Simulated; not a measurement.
**C₂H₇GeN: a spread of methods and bases**

How do the results and run time of C₂H₇GeN respond when the settings are drawn wide?

Program: an electronic-structure code, Gaussian basis. Level of theory: the settings change from run to run. These are calculated values, not measurements.

## 1. The relaxed structure

An earlier PBE0-D4 in a triple-zeta def2 set relaxation fixed the geometry.

11 atoms, charge 0, spin multiplicity 1.

Atoms are counted from 1 here; the program's logs count them from 0.

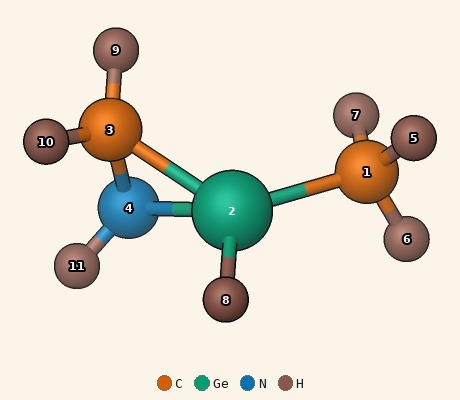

The geometry (carbon orange, germanium teal, nitrogen blue, hydrogen brown); atoms are numbered from 1 in the order of the file.

## 2. wB97M-V/aug-pcseg-2

This run has a point charge of -1.00 e beside it.

The input, in.yaml:

```yaml
crystal:
  periodic: [false, false, false]
  atoms:
    - {symbol: C, position_ang: [-1.103179, 1.461435, -0.185597]}
    - {symbol: Ge, position_ang: [-0.123520, -0.159755, -0.589114]}
    - {symbol: C, position_ang: [1.413707, -0.745699, 0.393881]}
    - {symbol: N, position_ang: [0.125958, -1.273448, 0.902598]}
    - {symbol: H, position_ang: [-0.823397, 2.266875, -0.864905]}
    - {symbol: H, position_ang: [-2.176187, 1.284570, -0.267147]}
    - {symbol: H, position_ang: [-0.868264, 1.754531, 0.837537]}
    - {symbol: H, position_ang: [-0.424230, -0.872599, -1.909951]}
    - {symbol: H, position_ang: [1.917040, -0.069327, 1.080108]}
    - {symbol: H, position_ang: [2.095964, -1.438077, -0.095887]}
    - {symbol: H, position_ang: [0.031406, -2.265405, 0.719077]}
basis:
  gaussian: {orbitals: aug-pcseg-2, point_charges: [{charge: -1.00, position_ang: [5.016, -0.831, -0.277]}]}
hamiltonian: {xc: {name: wB97M-V}}
output: {forces: true}
```

Command:

```bash
$ dft run in.yaml --threads 4 --pin off --events-out ev --progress --plain --max-ram 10444MiB
```

Standard output, cut to the lines that bear on the results:

```text
Functional definition: wB97M-V
  name "wB97M-V"
  cite "Mardirossian & Head-Gordon, J. Chem. Phys. 144, 214110 (2016) doi:10.1063/1.4952647"
  cite "Becke, J. Chem. Phys. 107, 8554 (1997) doi:10.1063/1.475007"
  cite "Vydrov & Van Voorhis, J. Chem. Phys. 133, 244103 (2010) doi:10.1063/1.3521275"
  # Of w^i u^j: cxij and so on, Table III.
[...]
  gx(w, u) = 1 - cx + cx01*u + cx10*w
  gss(w, u) = css00 + css04*u^4 + css10*w + css20*w^2 + css43*w^4*u^3
  gos(w, u) = cos00 + cos10*w + (cos20 + cos21*u)*w^2 + (cos60 + cos61*u)*w^6
[...]
      + integral(e_c_pw_mod_opposite_spin*gos(b97_w_opposite, b97_u_opposite)) + vv10(b, c)
1479 factors; their error is unknown
670 factors; integrals over basis functions are off by at most 2.4e-5 eV
[...]
mean field -60192.49810719 eV, -2212.0335054985 hartree, gradient 4.7e-5 eV, S^2 0.000000; 0 other end points of the search recorded, 0 dependent functions left out
[...]
reference -60192.49819073 eV, -2212.0335085685 hartree; 29, 29 occupied and 329, 329 virtual orbitals, 1479 factors
Total energy: -60192.49819073 eV, -2212.0335085685 hartree
Atom 0 at    -1.103179     1.461435    -0.185597 Å, force    -0.198083     0.073464    -0.007296 eV/Å
Atom 1 at    -0.123520    -0.159755    -0.589114 Å, force     0.485538    -0.147220    -0.062066 eV/Å
Atom 2 at     1.413707    -0.745699     0.393881 Å, force     0.295211     0.085671    -0.079287 eV/Å
Atom 3 at     0.125958    -1.273448     0.902598 Å, force    -0.419777    -0.249284     0.189104 eV/Å
Atom 4 at    -0.823397     2.266875    -0.864905 Å, force    -0.014034    -0.065664     0.069743 eV/Å
Atom 5 at    -2.176187     1.284570    -0.267147 Å, force     0.057114     0.067624     0.025167 eV/Å
Atom 6 at    -0.868264     1.754531     0.837537 Å, force    -0.000984    -0.033279    -0.099589 eV/Å
Atom 7 at    -0.424230    -0.872599    -1.909951 Å, force    -0.098079     0.082419     0.085960 eV/Å
Atom 8 at     1.917040    -0.069327     1.080108 Å, force    -0.027660    -0.122465    -0.216577 eV/Å
Atom 9 at     2.095964    -1.438077    -0.095887 Å, force     0.057267     0.251139     0.091763 eV/Å
Atom 10 at     0.031406    -2.265405     0.719077 Å, force     0.034423     0.090637    -0.010110 eV/Å
Dipole moment:     0.377641     0.024127    -0.294362 e Å
```

Run time: 12 s. Hardware: 4 threads of Intel Xeon 6975P-C, shared host; peak memory 1.9 GiB.

Largest force 0.524 eV/Å, dipole 2.30 D.

## 3. PBE0-DH/pcseg-2

Set apart from the defaults: multiplicity 3, a point charge of 0.50 e beside it, high accuracy, the search for lower states set to full.

Changes to in.yaml since step 2:

```diff
@@ -15,4 +15,7 @@
 basis:
-  gaussian: {orbitals: aug-pcseg-2, point_charges: [{charge: -1.00, position_ang: [5.016, -0.831, -0.277]}]}
-hamiltonian: {xc: {name: wB97M-V}}
+  gaussian: {orbitals: pcseg-2, point_charges: [{charge: 0.50, position_ang: [5.427, 0.308, 0.068]}]}
+magnetization: {spin_polarized: true, initial_magnetization: 2}
+hamiltonian: {xc: {name: PBE0-DH}}
+accuracy: high
+scf: {lower_state_search: full}
 output: {forces: true}
```

The command is unchanged.

Standard output, cut to the lines that bear on the results:

```text
Functional definition: PBE0-DH
  name "PBE0-DH"
  cite "Brémond & Adamo, J. Chem. Phys. 135, 024106 (2011) doi:10.1063/1.3604569"
  cite "Perdew, Burke & Ernzerhof, Phys. Rev. Lett. 77, 3865 (1996) doi:10.1103/PhysRevLett.77.3865"
[...]
4186 factors; integrals over basis functions are off by at most 2.8e-8 eV
[...]
mean field -60175.57338080 eV, -2211.4115332756 hartree, gradient 6.8e-8 eV, S^2 2.017918; 8 other end points of the search recorded, 0 dependent functions left out
12 core orbitals not correlated: weight in the atoms' cores, before any rotation towards them, 1.000 or more for the frozen orbitals, at most 0.000 for the correlated occupied ones
reference -60175.57338335 eV, -2211.4115333694 hartree; 18, 16 occupied and 201, 203 virtual orbitals, 4186 factors
second order -24.68176318 eV of doubles, -0.00000000 eV of singles
[...]
Atom 1 at    -0.123520    -0.159755    -0.589114 Å, force    -2.261695     3.507225    -4.604939 eV/Å
Atom 2 at     1.413707    -0.745699     0.393881 Å, force     1.015269    -2.923684     3.145030 eV/Å
Atom 3 at     0.125958    -1.273448     0.902598 Å, force     2.208318    -0.349372     0.802430 eV/Å
Atom 4 at    -0.823397     2.266875    -0.864905 Å, force     0.018921    -0.302310     0.137622 eV/Å
Atom 5 at    -2.176187     1.284570    -0.267147 Å, force     0.076607     0.063395     0.110397 eV/Å
Atom 6 at    -0.868264     1.754531     0.837537 Å, force    -0.119047     0.058645    -0.088964 eV/Å
Atom 7 at    -0.424230    -0.872599    -1.909951 Å, force    -0.278862    -0.414217     0.510516 eV/Å
Atom 8 at     1.917040    -0.069327     1.080108 Å, force    -0.324602     0.590094    -0.319286 eV/Å
Atom 9 at     2.095964    -1.438077    -0.095887 Å, force    -0.059694    -0.083828     0.169898 eV/Å
Atom 10 at     0.031406    -2.265405     0.719077 Å, force     0.007621    -0.138514    -0.236701 eV/Å
Dipole moment:    -0.092046    -0.234305     0.223167 e Å
```

It took 78 s on 4 threads of Intel Xeon 6975P-C, shared host; peak memory 2.1 GiB.

Largest force 6.215 eV/Å, dipole 1.62 D, ⟨S²⟩ 2.018.

## 4. B2GP-PLYP/x2c-TZVPPall

Set apart from the defaults: the search for lower states set to off.

Changes to in.yaml since step 3:

```diff
@@ -15,7 +15,5 @@
 basis:
-  gaussian: {orbitals: pcseg-2, point_charges: [{charge: 0.50, position_ang: [5.427, 0.308, 0.068]}]}
-magnetization: {spin_polarized: true, initial_magnetization: 2}
-hamiltonian: {xc: {name: PBE0-DH}}
-accuracy: high
-scf: {lower_state_search: full}
+  gaussian: {orbitals: x2c-TZVPPall}
+hamiltonian: {xc: {name: B2GP-PLYP}}
+scf: {lower_state_search: off}
 output: {forces: true}
```

Same command.

Standard output, cut to the lines that bear on the results:

```text
Functional definition: B2GP-PLYP
  name "B2GP-PLYP"
  cite "Karton, Tarnopolsky, Lamère, Schatz & Martin, J. Phys. Chem. A 112, 12868 (2008) doi:10.1021/jp801805p"
  cite "Becke, Phys. Rev. A 38, 3098 (1988) doi:10.1103/PhysRevA.38.3098"
  cite "Lee, Yang & Parr, Phys. Rev. B 37, 785 (1988) doi:10.1103/PhysRevB.37.785"
[...]
1418 factors; integrals over basis functions are off by at most 1.1e-3 eV
[...]
mean field -60763.58811017 eV, -2233.0206760094 hartree, gradient 6.1e-6 eV, S^2 0.000000; 0 other end points of the search recorded, 0 dependent functions left out
12 core orbitals not correlated: weight in the atoms' cores, before any rotation towards them, 1.000 or more for the frozen orbitals, at most 0.000 for the correlated occupied ones
reference -60763.58823867 eV, -2233.0206807319 hartree; 17, 17 occupied and 210, 210 virtual orbitals, 1418 factors
[...]
Atom 2 at     1.413707    -0.745699     0.393881 Å, force     0.358232     0.091578    -0.051338 eV/Å
Atom 3 at     0.125958    -1.273448     0.902598 Å, force    -0.175223    -0.221181     0.133999 eV/Å
Atom 4 at    -0.823397     2.266875    -0.864905 Å, force    -0.030716    -0.135982     0.094526 eV/Å
Atom 5 at    -2.176187     1.284570    -0.267147 Å, force     0.167911     0.012479     0.008409 eV/Å
Atom 6 at    -0.868264     1.754531     0.837537 Å, force    -0.029166    -0.051508    -0.154223 eV/Å
Atom 7 at    -0.424230    -0.872599    -1.909951 Å, force     0.052985     0.124501     0.236821 eV/Å
Atom 8 at     1.917040    -0.069327     1.080108 Å, force    -0.106171    -0.114367    -0.122867 eV/Å
Atom 9 at     2.095964    -1.438077    -0.095887 Å, force    -0.133825     0.109779     0.071207 eV/Å
Atom 10 at     0.031406    -2.265405     0.719077 Å, force     0.009719     0.104979     0.009391 eV/Å
Dipole moment:    -0.022633     0.101392    -0.297074 e Å
Checks for a lower state left out: starts, cluster_reference, orbital_swaps, neighbouring_geometries, increment
```

It took 7 s on 4 threads of Intel Xeon 6975P-C, shared host; peak memory 0.8 GiB.

Largest force 0.373 eV/Å, dipole 1.51 D.

## 5. PBE-QIDH/def2-SVP

This run has atoms shaken by 0.15 Å.

The input, in.yaml:

```yaml
crystal:
  periodic: [false, false, false]
  atoms:
    - {symbol: C, position_ang: [-1.172591, 1.556660, -0.277612]}
    - {symbol: Ge, position_ang: [-0.076984, -0.093095, -0.337152]}
    - {symbol: C, position_ang: [1.486937, -0.560470, 0.612129]}
    - {symbol: N, position_ang: [-0.125691, -1.355394, 0.987361]}
    - {symbol: H, position_ang: [-0.744707, 2.521042, -0.773318]}
    - {symbol: H, position_ang: [-2.397224, 1.107276, -0.273647]}
    - {symbol: H, position_ang: [-0.670326, 1.897587, 0.651481]}
    - {symbol: H, position_ang: [-0.319778, -0.802582, -1.958552]}
    - {symbol: H, position_ang: [1.988213, -0.130628, 0.936246]}
    - {symbol: H, position_ang: [2.107165, -1.250422, -0.210165]}
    - {symbol: H, position_ang: [-0.148857, -2.134705, 0.839992]}
basis:
  gaussian: {orbitals: def2-SVP}
hamiltonian: {xc: {name: PBE-QIDH}}
```

Launched as before.

Standard output, cut to the lines that bear on the results:

```text
Functional definition: PBE-QIDH
  name "PBE-QIDH"
  cite "Brémond, Sancho-García, Pérez-Jiménez & Adamo, J. Chem. Phys. 141, 031101 (2014) doi:10.1063/1.4890314"
  cite "Perdew, Burke & Ernzerhof, Phys. Rev. Lett. 77, 3865 (1996) doi:10.1103/PhysRevLett.77.3865"
[...]
1109 factors; integrals over basis functions are off by at most 1.1e-3 eV
[...]
mean field -60145.28989290 eV, -2210.2986356222 hartree, gradient 7.0e-6 eV, S^2 0.000000; 0 other end points of the search recorded, 0 dependent functions left out
12 core orbitals not correlated: weight in the atoms' cores, before any rotation towards them, 1.000 or more for the frozen orbitals, at most 0.000 for the correlated occupied ones
reference -60145.28990390 eV, -2210.2986360266 hartree; 17, 17 occupied and 80, 80 virtual orbitals, 1109 factors
second order -21.46795412 eV of doubles, -0.00000000 eV of singles
Total energy: -60152.44588861 eV, -2210.5616136141 hartree
```

Run time: 1 s. Hardware: 4 threads of Intel Xeon 6975P-C, shared host.

## 6. SVWN5/6-31G

This run has charge -1, multiplicity 2, atoms shaken by 0.03 Å.

The input, in.yaml:

```yaml
crystal:
  periodic: [false, false, false]
  atoms:
    - {symbol: C, position_ang: [-1.153225, 1.453282, -0.144551]}
    - {symbol: Ge, position_ang: [-0.100673, -0.131017, -0.592961]}
    - {symbol: C, position_ang: [1.406348, -0.716000, 0.387297]}
    - {symbol: N, position_ang: [0.118273, -1.258662, 0.938679]}
    - {symbol: H, position_ang: [-0.803328, 2.245781, -0.865822]}
    - {symbol: H, position_ang: [-2.160578, 1.261524, -0.291750]}
    - {symbol: H, position_ang: [-0.865294, 1.773987, 0.819541]}
    - {symbol: H, position_ang: [-0.459079, -0.861243, -1.898159]}
    - {symbol: H, position_ang: [1.919468, -0.025837, 1.053085]}
    - {symbol: H, position_ang: [2.062586, -1.522113, -0.101347]}
    - {symbol: H, position_ang: [0.079230, -2.258078, 0.689863]}
basis:
  gaussian: {orbitals: 6-31G}
total_charge: -1
magnetization: {spin_polarized: true, initial_magnetization: 1}
hamiltonian: {xc: {name: SVWN5}}
output: {forces: true}
```

Same command.

Standard output, cut to the lines that bear on the results:

```text
Functional definition: SVWN5
  name "SVWN5"
  cite "Dirac, Proc. Camb. Phil. Soc. 26, 376 (1930) doi:10.1017/S0305004100016108"
  cite "Slater, Phys. Rev. 81, 385 (1951) doi:10.1103/PhysRev.81.385"
  cite "Vosko, Wilk & Nusair, Can. J. Phys. 58, 1200 (1980) doi:10.1139/p80-159"
[...]
860 factors; integrals over basis functions are off by at most 3.9e-4 eV
[...]
mean field -60063.45242055 eV, -2207.2911639849 hartree, gradient 4.2e-5 eV, S^2 0.750551; 4 other end points of the search recorded, 0 dependent functions left out
[...]
reference -60063.45245837 eV, -2207.2911653748 hartree; 30, 29 occupied and 40, 41 virtual orbitals, 860 factors
Total energy: -60063.45245837 eV, -2207.2911653748 hartree
Atom 0 at    -1.153225     1.453282    -0.144551 Å, force     2.360366     0.496048    -1.887102 eV/Å
Atom 1 at    -0.100673    -0.131017    -0.592961 Å, force     0.214387     1.726151    -2.071551 eV/Å
Atom 2 at     1.406348    -0.716000     0.387297 Å, force     1.289071    -1.666694    -0.236153 eV/Å
Atom 3 at     0.118273    -1.258662     0.938679 Å, force    -0.533364    -0.224695     1.145094 eV/Å
Atom 4 at    -0.803328     2.245781    -0.865822 Å, force    -0.337111    -0.665199     0.495195 eV/Å
Atom 5 at    -2.160578     1.261524    -0.291750 Å, force    -2.737857    -0.274697     0.033465 eV/Å
Atom 6 at    -0.865294     1.773987     0.819541 Å, force     0.133554     0.406707     1.800146 eV/Å
Atom 7 at    -0.459079    -0.861243    -1.898159 Å, force    -0.262727    -0.531674    -0.016092 eV/Å
Atom 8 at     1.919468    -0.025837     1.053085 Å, force     0.525359     0.215620     0.173439 eV/Å
Atom 9 at     2.062586    -1.522113    -0.101347 Å, force    -0.223307     1.178700     0.486111 eV/Å
Atom 10 at     0.079230    -2.258078     0.689863 Å, force    -0.428372    -0.660268     0.077448 eV/Å
Dipole moment:    -0.146649    -0.001613    -0.040396 e Å
```

It took 0.75 s on 4 threads of Intel Xeon 6975P-C, shared host.

Largest force 3.062 eV/Å, ⟨S²⟩ 0.751.

(Continued in part 2 of 2.)
